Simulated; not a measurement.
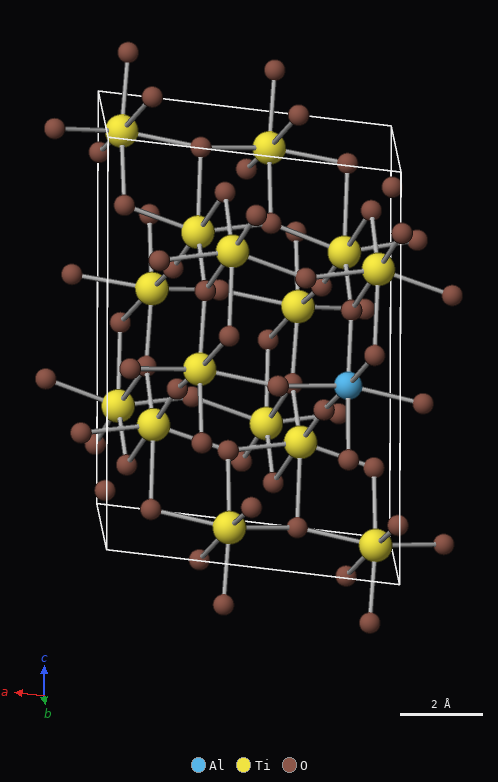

Fig. 1: The structure as given in the input (ball-and-stick view of the cell of the calculation, seen at an oblique angle; bonded neighbours outside the cell are drawn too). An atom can appear more than once, as a periodic image.

Single-point calculation of Ti15AlO32 (charge −1) (part 1 of 3)

System: Ti15AlO32 (defect cell, 48 atoms in the cell, total charge −1).
Method: DFT PBE, scalar-relativistic, plane waves, PAW, spin-polarised.

The structure derives from a Materials Project entry.

**Input**
```yaml
crystal:
  lattice:
    - [0.0, -7.533873, 0.0]
    - [-4.225251, -1.883468, -6.328967]
    - [8.081903, -1.883468, -6.328967]
  atoms:
    - { symbol: Al, position: [0.173009849, 0.8555673805, 0.4513721693], spin: 0.2 }
    - { symbol: Ti, position: [0.6791330074, 0.8349900975, 0.4460779313] }
    - { symbol: Ti, position: [0.4276593968, 0.3357795102, 0.9478589033] }
    - { symbol: Ti, position: [0.9311209913, 0.3348109674, 0.9461965005] }
    - { symbol: Ti, position: [0.1771148449, 0.5500374049, 0.739931165] }
    - { symbol: Ti, position: [0.4241915929, 0.0439061311, 0.2475219151] }
    - { symbol: Ti, position: [0.6769545925, 0.5443910239, 0.7459873741] }
    - { symbol: Ti, position: [0.929758623, 0.0409298327, 0.2471174511] }
    - { symbol: Ti, position: [0.0706312003, 0.6652780217, 0.0515375076] }
    - { symbol: Ti, position: [0.5698248387, 0.6673106218, 0.0524936702] }
    - { symbol: Ti, position: [0.3212656026, 0.1632699122, 0.5530225133] }
    - { symbol: Ti, position: [0.8199145561, 0.1632943337, 0.5542723465] }
    - { symbol: Ti, position: [0.0744908312, 0.9535347434, 0.7526673971] }
    - { symbol: Ti, position: [0.3213087893, 0.4589489272, 0.2572005773] }
    - { symbol: Ti, position: [0.5726250399, 0.9560829412, 0.7545395373] }
    - { symbol: Ti, position: [0.8227869678, 0.4530848355, 0.256312757] }
    - { symbol: O, position: [0.0927158584, 0.7566065569, 0.8717878074] }
    - { symbol: O, position: [0.3432395743, 0.2570909123, 0.3746708119] }
    - { symbol: O, position: [0.5918943839, 0.7579997541, 0.8737623154] }
    - { symbol: O, position: [0.8415350656, 0.2550713497, 0.3746204012] }
    - { symbol: O, position: [0.1758567958, 0.007910569, 0.2881538736], spin: 0.2 }
    - { symbol: O, position: [0.6766488951, 0.0060140249, 0.2867448969] }
    - { symbol: O, position: [0.4263373672, 0.5072841856, 0.7844253038] }
    - { symbol: O, position: [0.9267104668, 0.5086208169, 0.7860673132] }
    - { symbol: O, position: [0.0013066813, 0.8655319569, 0.128300172] }
    - { symbol: O, position: [0.5013582863, 0.8665577041, 0.1295262483] }
    - { symbol: O, position: [0.2479216063, 0.3616509337, 0.6312753054] }
    - { symbol: O, position: [0.7550278319, 0.362342305, 0.631993357] }
    - { symbol: O, position: [0.1584937134, 0.741693257, 0.6225847306], spin: 0.2 }
    - { symbol: O, position: [0.4062165561, 0.24391531, 0.1281830655] }
    - { symbol: O, position: [0.6579303259, 0.7417747599, 0.627676794] }
    - { symbol: O, position: [0.9066407386, 0.2435841001, 0.1285949275] }
    - { symbol: O, position: [0.0905449478, 0.079423347, 0.5566982782] }
    - { symbol: O, position: [0.3360913984, 0.5916041863, 0.0638649472] }
    - { symbol: O, position: [0.5870771858, 0.089593434, 0.5624349106] }
    - { symbol: O, position: [0.8356756274, 0.5908853725, 0.0655997213] }
    - { symbol: O, position: [0.2480971739, 0.6454134904, 0.3627825455], spin: 0.43 }
    - { symbol: O, position: [0.7486410952, 0.6308406031, 0.3699177078], spin: 0.05 }
    - { symbol: O, position: [0.4980377412, 0.1354676992, 0.8683842329] }
    - { symbol: O, position: [1.000248021, 0.1353865876, 0.8666600429] }
    - { symbol: O, position: [0.1622763499, 0.4089469587, 0.9408999173] }
    - { symbol: O, position: [0.4136430952, 0.9014262737, 0.4353002003], spin: 0.05 }
    - { symbol: O, position: [0.6629902534, 0.4094942643, 0.9378985036] }
    - { symbol: O, position: [0.9182278894, 0.8998165226, 0.4343246552], spin: 0.06 }
    - { symbol: O, position: [0.0716982757, 0.4964514134, 0.2207209836], spin: 0.13 }
    - { symbol: O, position: [0.5695976224, 0.4961409526, 0.2204120683], spin: 0.14 }
    - { symbol: O, position: [0.3233760562, 0.9912618967, 0.7145681004] }
    - { symbol: O, position: [0.8234007213, 0.992351915, 0.7148864879] }
magnetization:
  spin_polarized: true
total_charge: -1
basis:
  ecutwfc: 420
  fft_grid_basis: typed
kpoints:
  mp_grid: { grid: [2, 2, 1] }
hamiltonian:
  xc: pbe
  pseudopotentials: { kind: paw }
scf:
  occupations: { method: gaussian, width: 0.05 }
output:
  forces: true
  stress: false
  eigenvalues: true
  bader: true
  write_density: true
  volumetric_format: npy
  populations: true
```

Command:
```bash
dft run input.yaml --threads 4 --pin off --max-ram 10240MiB --backend cpu --events-out ev --progress --plain --runs-dir out
```

**What the program printed**
```
Engine: dft, x86_64-unknown-linux-gnu
Pseudopotentials: kind: paw
Pseudopotential: Al, paw, valence charge 3, recommended cutoff 420 eV (normal), Al.paw
Pseudopotential: Ti, paw, valence charge 12, recommended cutoff 420 eV (normal), Ti.paw
Pseudopotential: O, paw, valence charge 6, recommended cutoff 420 eV (normal), O.paw
Functional definition: PBE
  parameter kappa = 0.804
  parameter beta = 0.06672455060314922
  exchange = pbe_x(kappa = kappa, mu = beta*pi^2/3)
  correlation = pbe_c(beta = beta)
Crystal: 48 atoms, lattice volume = 586.825 Å³
Basis set: ecut = 420 eV, 11453 PW (Γ), exchange–correlation on 108×108×144 points (8 copies of the dense FFT grid, shifted against one another)
Bands: 237, of which v1, the nominal top of the filled ones, is band 188 counted from 1 (187 counted from 0)
Symmetry: 1 space group operations
Space group: P1 (ITA 1), of the structure as read, at distance tolerance 8.4e-5 Å
Magnetic group: BNS 1.1 (UNI 1), of the structure as read, at distance tolerance 8.4e-5 Å
k-points: 4
Non-local potential: Al, projectors of the file, l = 0: 2, l = 1: 2, l = 2: 1
Non-local potential: Ti, projectors of the file, l = 0: 3, l = 1: 2, l = 2: 3, l = 3: 1
Non-local potential: O, projectors of the file, l = 0: 2, l = 1: 2, l = 2: 1
PAW form: soft (Blöchl's): semilocal exchange-correlation on the pseudo side does not see the compensation charge
PAW one-centre angular grid: Al, 110 points (default); XC on 64 Gauss nodes
PAW one-centre angular grid: Ti, 590 points (default); XC on 64 Gauss nodes
PAW one-centre angular grid: O, 110 points (default); XC on 64 Gauss nodes
Initial density: superposition of atomic densities (chi_scale 0.1, normalization cell, long waves kept (reshape's long-wave potential 0.31 eV rms))
Starting moments: Σ|m| = 1.46 μB on 9 of 48 sites
Initial wavefunctions: pseudopotential atomic-orbital guess
Functional: x = pbe(κ = 0.804, μ = 0.2195149727645171), c = pbe(β = 0.06672455060314922)
SCF iter   1: F=—  HF=-56239.454909 eV  |F-HF|=—  |Δ(HF+E_count)|=         —  Δρ=3.42e-2 (↑3.42e-2 ↓3.17e-2)  dr2=4.14e1  dr2_m=1.63e-1  M=0.021 μB ∫|m|=0.414 μB  β_m=0.30  ethr=3.10e-3  ⟨swp⟩=5.0  Hψ=7099  notcnv=0  defer=15
Mixer restart at iter 1: flushing history
preconditioner: auto → Resta (q_TF=auto, 2.533 Å⁻¹)  ε∞=7.6  [insulator: Δε(μ)=0.118 eV  Ē_g=9.547 eV  σ=0.050 eV  W_gap=0.90  n_scr=158 (ndim 8)  ℏωp=24.5 eV  f_vac=0.044  D(μ)=2.32/eV (n_scr^D=4)  ε∞_Penn≈7.6]
spin=Collinear: Resta preconditioning applied to the charge; magnetization (m = ρ↑ − ρ↓) channel mixes plain (no charge-response kernel on spin).
SCF iter   2: F=—  HF=-56234.738333 eV  |F-HF|=—  |Δ(HF+E_count)|=    4.72e0  Δρ=2.08e-2 (↑1.95e-2 ↓2.08e-2)  dr2=1.35e1  dr2_m=1.11e-1  M=0.003 μB ∫|m|=0.247 μB  β_m=0.43  ethr=3.10e-3  ⟨swp⟩=2.9  Hψ=3563  notcnv=0  defer=328
SCF iter   3: F=—  HF=-56244.444994 eV  |F-HF|=—  |Δ(HF+E_count)|=    9.71e0  Δρ=1.26e-2 (↑1.12e-2 ↓1.26e-2)  dr2=3.82e0  dr2_m=3.02e-2  M=0.000 μB ∫|m|=0.125 μB  β_m=0.59  ethr=3.10e-3  ⟨swp⟩=2.0  Hψ=3024  notcnv=0  defer=324
SCF iter   4: F=—  HF=-56248.554058 eV  |F-HF|=—  |Δ(HF+E_count)|=    4.11e0  Δρ=6.92e-3 (↑6.92e-3 ↓6.91e-3)  dr2=1.28e0  dr2_m=1.27e-3  M=0.000 μB ∫|m|=0.039 μB  β_m=0.60  ethr=1.02e-3  ⟨swp⟩=2.0  Hψ=2988  notcnv=0  defer=324
SCF iter   5: F=—  HF=-56248.470024 eV  |F-HF|=—  |Δ(HF+E_count)|=   8.40e-2  Δρ=3.25e-3 (↑3.25e-3 ↓3.21e-3)  dr2=3.76e-1  dr2_m=2.12e-4  M=0.000 μB ∫|m|=0.021 μB  β_m=0.66  ethr=3.40e-4  ⟨swp⟩=2.0  Hψ=2246  notcnv=0  defer=330
SCF iter   6: F=—  HF=-56248.474259 eV  |F-HF|=—  |Δ(HF+E_count)|=   4.23e-3  Δρ=2.29e-3 (↑2.29e-3 ↓2.29e-3)  dr2=1.76e-1  dr2_m=1.59e-5  M=0.000 μB ∫|m|=0.003 μB  β_m=0.59  ethr=9.99e-5  ⟨swp⟩=2.0  Hψ=2990  notcnv=0  defer=330
SCF iter   7: F=—  HF=-56248.494520 eV  |F-HF|=—  |Δ(HF+E_count)|=   2.03e-2  Δρ=9.62e-4 (↑9.30e-4 ↓9.62e-4)  dr2=2.89e-2  dr2_m=2.68e-5  M=0.000 μB ∫|m|=0.010 μB  β_m=0.78  ethr=4.68e-5  ⟨swp⟩=2.0  Hψ=2618  notcnv=0  defer=330
SCF iter   8: F=—  HF=-56248.526352 eV  |F-HF|=—  |Δ(HF+E_count)|=   3.18e-2  Δρ=6.37e-4 (↑6.10e-4 ↓6.37e-4)  dr2=1.25e-2  dr2_m=9.32e-6  M=0.000 μB ∫|m|=0.005 μB  β_m=0.75  ethr=7.67e-6  ⟨swp⟩=2.0  Hψ=2780  notcnv=0  defer=330
SCF iter   9: F=—  HF=-56248.531427 eV  |F-HF|=—  |Δ(HF+E_count)|=   5.07e-3  Δρ=3.12e-4 (↑3.12e-4 ↓3.01e-4)  dr2=2.71e-3  dr2_m=2.80e-6  M=0.000 μB ∫|m|=0.003 μB  β_m=0.72  ethr=3.32e-6  ⟨swp⟩=2.0  Hψ=2807  notcnv=0  defer=330
SCF iter  10: F=—  HF=-56248.532556 eV  |F-HF|=—  |Δ(HF+E_count)|=   1.13e-3  Δρ=1.55e-4 (↑1.55e-4 ↓1.54e-4)  dr2=7.58e-4  dr2_m=1.01e-6  M=0.000 μB ∫|m|=0.002 μB  β_m=0.69  ethr=7.22e-7  ⟨swp⟩=2.0  Hψ=2756  notcnv=0  defer=330
SCF iter  11: F=—  HF=-56248.533048 eV  |F-HF|=—  |Δ(HF+E_count)|=   4.92e-4  Δρ=7.19e-5 (↑7.19e-5 ↓6.90e-5)  dr2=1.58e-4  dr2_m=2.15e-7  M=0.000 μB ∫|m|=0.001 μB  β_m=0.75  ethr=2.02e-7  ⟨swp⟩=2.0  Hψ=2721  notcnv=0  defer=330
SCF iter  12: F=—  HF=-56248.533242 eV  |F-HF|=—  |Δ(HF+E_count)|=   1.94e-4  Δρ=5.25e-5 (↑5.20e-5 ↓5.25e-5)  dr2=7.49e-5  dr2_m=3.36e-8  M=0.000 μB ∫|m|=0.000 μB  β_m=0.68  ethr=4.19e-8  ⟨swp⟩=2.0  Hψ=2762  notcnv=0  defer=330
SCF iter  13: F=—  HF=-56248.533368 eV  |F-HF|=—  |Δ(HF+E_count)|=   1.26e-4  Δρ=2.04e-5 (↑2.02e-5 ↓2.04e-5)  dr2=1.25e-5  dr2_m=3.38e-9  M=0.000 μB ∫|m|=0.000 μB  β_m=0.69  ethr=1.99e-8  ⟨swp⟩=2.0  Hψ=2753  notcnv=0  defer=330
SCF iter  14: F=—  HF=-56248.533376 eV  |F-HF|=—  |Δ(HF+E_count)|=   8.42e-6  Δρ=1.04e-5 (↑1.03e-5 ↓1.04e-5)  dr2=3.34e-6  dr2_m=4.54e-10  M=0.000 μB ∫|m|=0.000 μB  β_m=0.77  ethr=3.32e-9  ⟨swp⟩=2.0  Hψ=2733  notcnv=0  defer=330
SCF iter  15: F=—  HF=-56248.533378 eV  |F-HF|=—  |Δ(HF+E_count)|=   2.35e-6  Δρ=6.80e-6 (↑6.71e-6 ↓6.80e-6)  dr2=1.23e-6  dr2_m=1.81e-10  M=0.000 μB ∫|m|=0.000 μB  β_m=0.75  ethr=8.88e-10  ⟨swp⟩=2.0  Hψ=2684  notcnv=0  defer=330
SCF iter  16: F=—  HF=-56248.533379 eV  |F-HF|=—  |Δ(HF+E_count)|=   3.50e-7  Δρ=3.90e-6 (↑3.90e-6 ↓3.83e-6)  dr2=4.12e-7  dr2_m=9.13e-11  M=0.000 μB ∫|m|=0.000 μB  β_m=0.70  ethr=3.28e-10  ⟨swp⟩=2.0  Hψ=2748  notcnv=0  defer=330
SCF iter  17: F=-56248.533379 eV  HF=-56248.533379 eV  |F-HF|=1.72e-8  |Δ(HF+E_count)|=   3.93e-8  Δρ=1.65e-6 (↑1.62e-6 ↓1.65e-6)  dr2=7.85e-8  dr2_m=2.32e-11  M=0.000 μB ∫|m|=0.000 μB  ethr=2.66e-11  ⟨swp⟩=9.2  Hψ=9257  notcnv=0
SCF 1 converged in 17 iterations: F = -56248.533379 eV  dr2 = 7.85e-8
  greatest PAW one-centre occupation: 0.999 electrons in one spin orbital (limit 2), on the Ti atom at site 5 (counted from 0), in its partial waves of l = 0
```

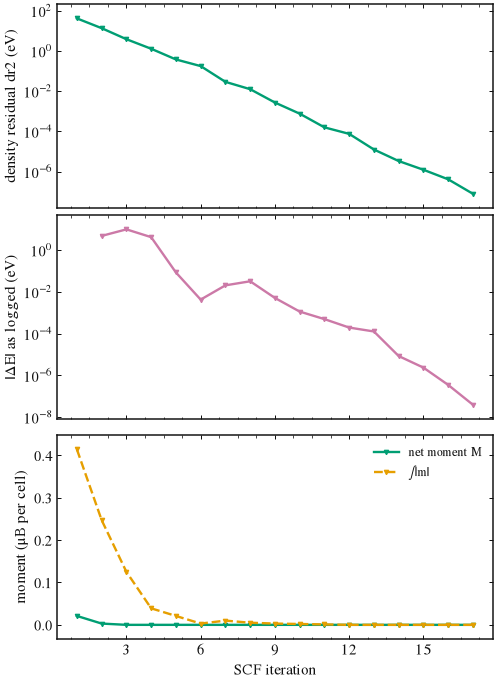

Fig. 2: Convergence of the self-consistent field: density residual dr2, size of the energy change and magnetic moment against the SCF iteration. The residual falls at every step. The net moment stays at 0.0 μB per cell, and ∫|m| falls to zero.

```
WARN: the starting moments were not kept: the SCF closed with an absolute magnetisation of 1.2e-5 μB, where they sum to 1.46 μB in size (9 sites). That is at most 0.1 of that sum. Measured as dr2_m measures the in/out step, that magnetisation stands 1.0e-11 eV from none, at or under the dr2_threshold of 1.0e-7 eV: it is no larger than a step whose dr2_m would equal this threshold. The system may hold no moment; this SCF shows only that its start led to no more than that. To try another start: raise the starting moments (crystal.atoms[].spin, magnetization.per_species, magnetization.initial_magnetization, or on a non-collinear deck that types none of these the spinor_matrix: blocks that start its atoms; where the total moment is fixed, keep their sum and leave initial_magnetization as it is; typed ones take the place of any that the run laid by itself, positive ones on a crystal's lanthanoids without a Hubbard term where scf.initial_density.shell_occupations: [] is typed) or, if the notice of its spin-set hold's release reads "site moments contracting" or "site moments show no strong build", lengthen the hold (scf.mixing.spin_hold: { on: { confirm: 4 } }). Each may lead to a state that holds a moment. A second SCF, from the converged charge density, with the starting moments and any scf.initial_density.shell_occupations laid on it anew, would have followed, and was not run: the deck does not ask for one (magnetization.retry_lost_moments is false, the default). To let it run, set magnetization.retry_lost_moments: true and run the deck again, where that key's refused combinations let it; where memory then withholds it, that run's warning says so.
SCF converged after 17 iterations
Magnetization: 0.0000 μB (188.0000 up, 188.0000 down)
Absolute magnetization: 0.0000 μB (∫|ρ↑−ρ↓|, with the PAW one-centre terms)
Spin contamination: 0.0000 ħ² per cell (⟨S²⟩ above its minimum at these occupations)
```

Timing: the run behind this (48 atoms in its input) needed 1.9 min of wall time on 4 threads of Intel Xeon 6975P-C (Granite Rapids), with a peak memory of 3 GiB. The host was shared with other jobs. The program was a development build.
